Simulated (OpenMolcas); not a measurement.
## Multiconfigurational calculation for Ni²⁺

System: Ni²⁺, among 2 point charges of −3 e at 1.73 Å, linear (D∞h), whose field is part of the energies.
Method: state-averaged SS-CASPT2, IPEA shift 0.25, imaginary shift 0.1 hartree, closed shells 3s 3p correlated, active space 8 electrons in the shell 3d, basis ANO-RCC-VDZP, DKH2 scalar Hamiltonian, spin-orbit coupling by RASSI with atomic mean-field integrals (OpenMolcas).

### Input
```
&GATEWAY
Coord
1

Ni 0.0 0.0 0.0
Basis=ANO-RCC-VDZP
Group=XYZ
NoMove
AngMom=0.0 0.0 0.0
AMFI
XField
1 Angstrom 0
0.000000 0.000000 1.730000 -3.000000
&SEWARD
&RASSCF
FileOrb=start.orb
Symmetry=1
Spin=3
nActEl=8 0 0
Inactive=3 6
Ras2=5 0
CIRoot=10 10 1
SDav=10
CIMx=300
Iter=120 100
PrWF=0.3
OrbListing=Nothing
MaxOrb=0
>>> COPY $Project.JobIph JOB001
&RASSCF
FileOrb=start.orb
Symmetry=1
Spin=1
nActEl=8 0 0
Inactive=3 6
Ras2=5 0
CIRoot=15 15 1
SDav=15
CIMx=300
Iter=120 100
PrWF=0.3
OrbListing=Nothing
MaxOrb=0
>>> COPY $Project.JobIph JOB002
&RASSI
NrOfJobIphs=2 10 15
1 2 3 4 5 6 7 8 9 10
1 2 3 4 5 6 7 8 9 10 11 12 13 14 15
IphNames
JOB001
JOB002
EJob
SpinOrbit
DIPRint=1.0
SOCoupling=1000.0
Subsets=2
Property=9
'ANGMOM' 1 'ANGMOM' 2 'ANGMOM' 3 'MLTPL  1' 1 'MLTPL  1' 2 'MLTPL  1' 3
'AMFI' 1 'AMFI' 2 'AMFI' 3
SOProperty=3
'ANGMOM' 1 'ANGMOM' 2 'ANGMOM' 3
>>> COPY JOB001 $Project.JobIph
&CASPT2
Multistate=10 1 2 3 4 5 6 7 8 9 10
NoMult
Frozen=2 3
IPEA=0.25
Imaginary=0.1
MaxIter=60
WThr=0.0 0.3 0.05
PrWF=0.5
NoMix
>>> COPY JOB002 $Project.JobIph
&CASPT2
Multistate=15 1 2 3 4 5 6 7 8 9 10 11 12 13 14 15
NoMult
Frozen=2 3
IPEA=0.25
Imaginary=0.1
MaxIter=60
WThr=0.0 0.3 0.05
PrWF=0.5
NoMix
```

The file start.orb holds starting orbitals from an earlier step. A driver script formed the levels outside the program, from RASSI's spin-orbit matrix and the CASPT2 energies (for multi-state variants, the effective Hamiltonian), averaged over the components of each term or state. The log and the time are those of the CASPT2 step.

Hardware: 1 thread of Arm Neoverse V2, 24 GiB of memory available, shared host.

Launched with:
```bash
OMP_NUM_THREADS=1 MOLCAS_MEM=1689 MOLCAS_PROJECT=a pymolcas a.inp > a.log  # once for each step of the input, in one work folder
```

### Output (extracts)
```
--- CASPT2 ---
Orbital specifications:
      -----------------------

      Symmetry species                           1   2
                                                ag  au
      Frozen orbitals                            2   3
      Inactive orbitals                          1   3
      Active orbitals                            5   0
      Secondary orbitals                         7  13
      Deleted orbitals                           0   0
      Number of basis functions                 15  19
Type of calculation                        SS-CASPT2
      Fock operator                              state-specific
      IPEA shift                                 0.25
      Real shift                                 0.00
      Imaginary shift                            0.10
      The input orbitals will be transformed to quasi-canonical
Reference energy:       -1521.9962029394
      E2 (Non-variational):      -0.5049670406
      Shift correction:          -0.0002334744
      E2 (Variational):          -0.5052005150
      Total energy:           -1522.5014034544
      Residual norm:              0.0000002449
      Reference weight:           0.91826
      Contributions to the CASPT2 correlation energy
      Active & Virtual Only:         -0.2633248292
      One Inactive Excited:          -0.1850084078
      Two Inactive Excited:          -0.0566338036
Reference energy:       -1521.9860706299
      E2 (Non-variational):      -0.4892705441
      Shift correction:          -0.0004277942
      E2 (Variational):          -0.4896983383
      Total energy:           -1522.4757689683
      Residual norm:              0.0000000522
      Reference weight:           0.92156
      Contributions to the CASPT2 correlation energy
      Active & Virtual Only:         -0.2506759972
      One Inactive Excited:          -0.1819736660
      Two Inactive Excited:          -0.0566208809
::    CASPT2 Root  1     Total energy:  -1522.50140345
::    CASPT2 Root  2     Total energy:  -1522.47576897
::    CASPT2 Root  3     Total energy:  -1522.47576896
::    CASPT2 Root  4     Total energy:  -1522.41711241
::    CASPT2 Root  5     Total energy:  -1522.41710978
::    CASPT2 Root  6     Total energy:  -1522.44254358
::    CASPT2 Root  7     Total energy:  -1522.44253105
::    CASPT2 Root  8     Total energy:  -1522.39339852
::    CASPT2 Root  9     Total energy:  -1522.39339852
::    CASPT2 Root 10     Total energy:  -1522.30014874
--- CASPT2 ---
Orbital specifications:
      -----------------------

      Symmetry species                           1   2
                                                ag  au
      Frozen orbitals                            2   3
      Inactive orbitals                          1   3
      Active orbitals                            5   0
      Secondary orbitals                         7  13
      Deleted orbitals                           0   0
      Number of basis functions                 15  19
Type of calculation                        SS-CASPT2
      Fock operator                              state-specific
      IPEA shift                                 0.25
      Real shift                                 0.00
      Imaginary shift                            0.10
      The input orbitals will be transformed to quasi-canonical
Reference energy:       -1521.9174075503
      E2 (Non-variational):      -0.4745476448
      Shift correction:          -0.0001456759
      E2 (Variational):          -0.4746933207
      Total energy:           -1522.3921008710
      Residual norm:              0.0000006301
      Reference weight:           0.93190
      Contributions to the CASPT2 correlation energy
      Active & Virtual Only:         -0.2409350180
      One Inactive Excited:          -0.1765150706
      Two Inactive Excited:          -0.0570975561
Reference energy:       -1521.9162910275
      E2 (Non-variational):      -0.4921464854
      Shift correction:          -0.0002255947
      E2 (Variational):          -0.4923720801
      Total energy:           -1522.4086631076
      Residual norm:              0.0000009267
      Reference weight:           0.92466
      Contributions to the CASPT2 correlation energy
      Active & Virtual Only:         -0.2503291210
      One Inactive Excited:          -0.1835631576
      Two Inactive Excited:          -0.0582542067
::    CASPT2 Root  1     Total energy:  -1522.39210087
::    CASPT2 Root  2     Total energy:  -1522.40866311
::    CASPT2 Root  3     Total energy:  -1522.40866311
::    CASPT2 Root  4     Total energy:  -1522.43252793
::    CASPT2 Root  5     Total energy:  -1522.43252522
::    CASPT2 Root  6     Total energy:  -1522.38656086
::    CASPT2 Root  7     Total energy:  -1522.37297498
::    CASPT2 Root  8     Total energy:  -1522.37297498
::    CASPT2 Root  9     Total energy:  -1522.34846892
::    CASPT2 Root 10     Total energy:  -1522.34846305
::    CASPT2 Root 11     Total energy:  -1522.33817849
::    CASPT2 Root 12     Total energy:  -1522.33817826
::    CASPT2 Root 13     Total energy:  -1522.26379087
::    CASPT2 Root 14     Total energy:  -1522.26376250
::    CASPT2 Root 15     Total energy:  -1522.19694336
```

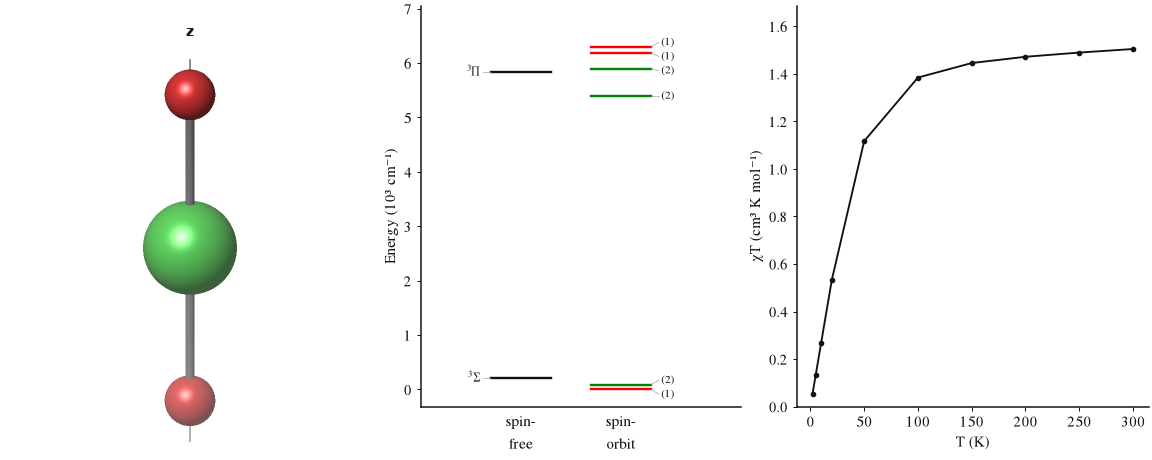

*Ni²⁺ (3d⁸) among 2 point charges of −3 e at 1.73 Å, arranged as: linear (D∞h), with its levels and susceptibility. Labels give the representation in O, Td, D4 or D3 as the site allows (double group for half-integer spin) where it could be assigned and, in brackets, the degeneracy; spin-free states, where drawn, share the zero of the spin-orbit levels. Powder susceptibility by Van Vleck's formula.*

The ground level is non-degenerate, 100 % from states of spin multiplicity 3. The next level lies at 85 cm⁻¹. The lowest spin-free state is ³Σ, from the free-ion F term; of the same spin there follows at 5,630 cm⁻¹ (³Π) above it. χT is 0.0536 cm³ K mol⁻¹ at 2 K and 1.50 at 300 K, an effective moment of 3.47 μB.

### Summary

```tsv
quantity	value
outcome	converged
energy of the lowest spin-free term	−1522.50140 hartree
energy of the lowest spin-orbit level	−1522.50236 hartree
CASPT2 correlation energy	−0.5052 hartree
largest spread among components of a term	6.2 cm⁻¹
lowest reference weight	0.911
wall time	1.4 s
```

### Notes

To bear in mind: point charges lack covalency, field too small at true ligand charges.
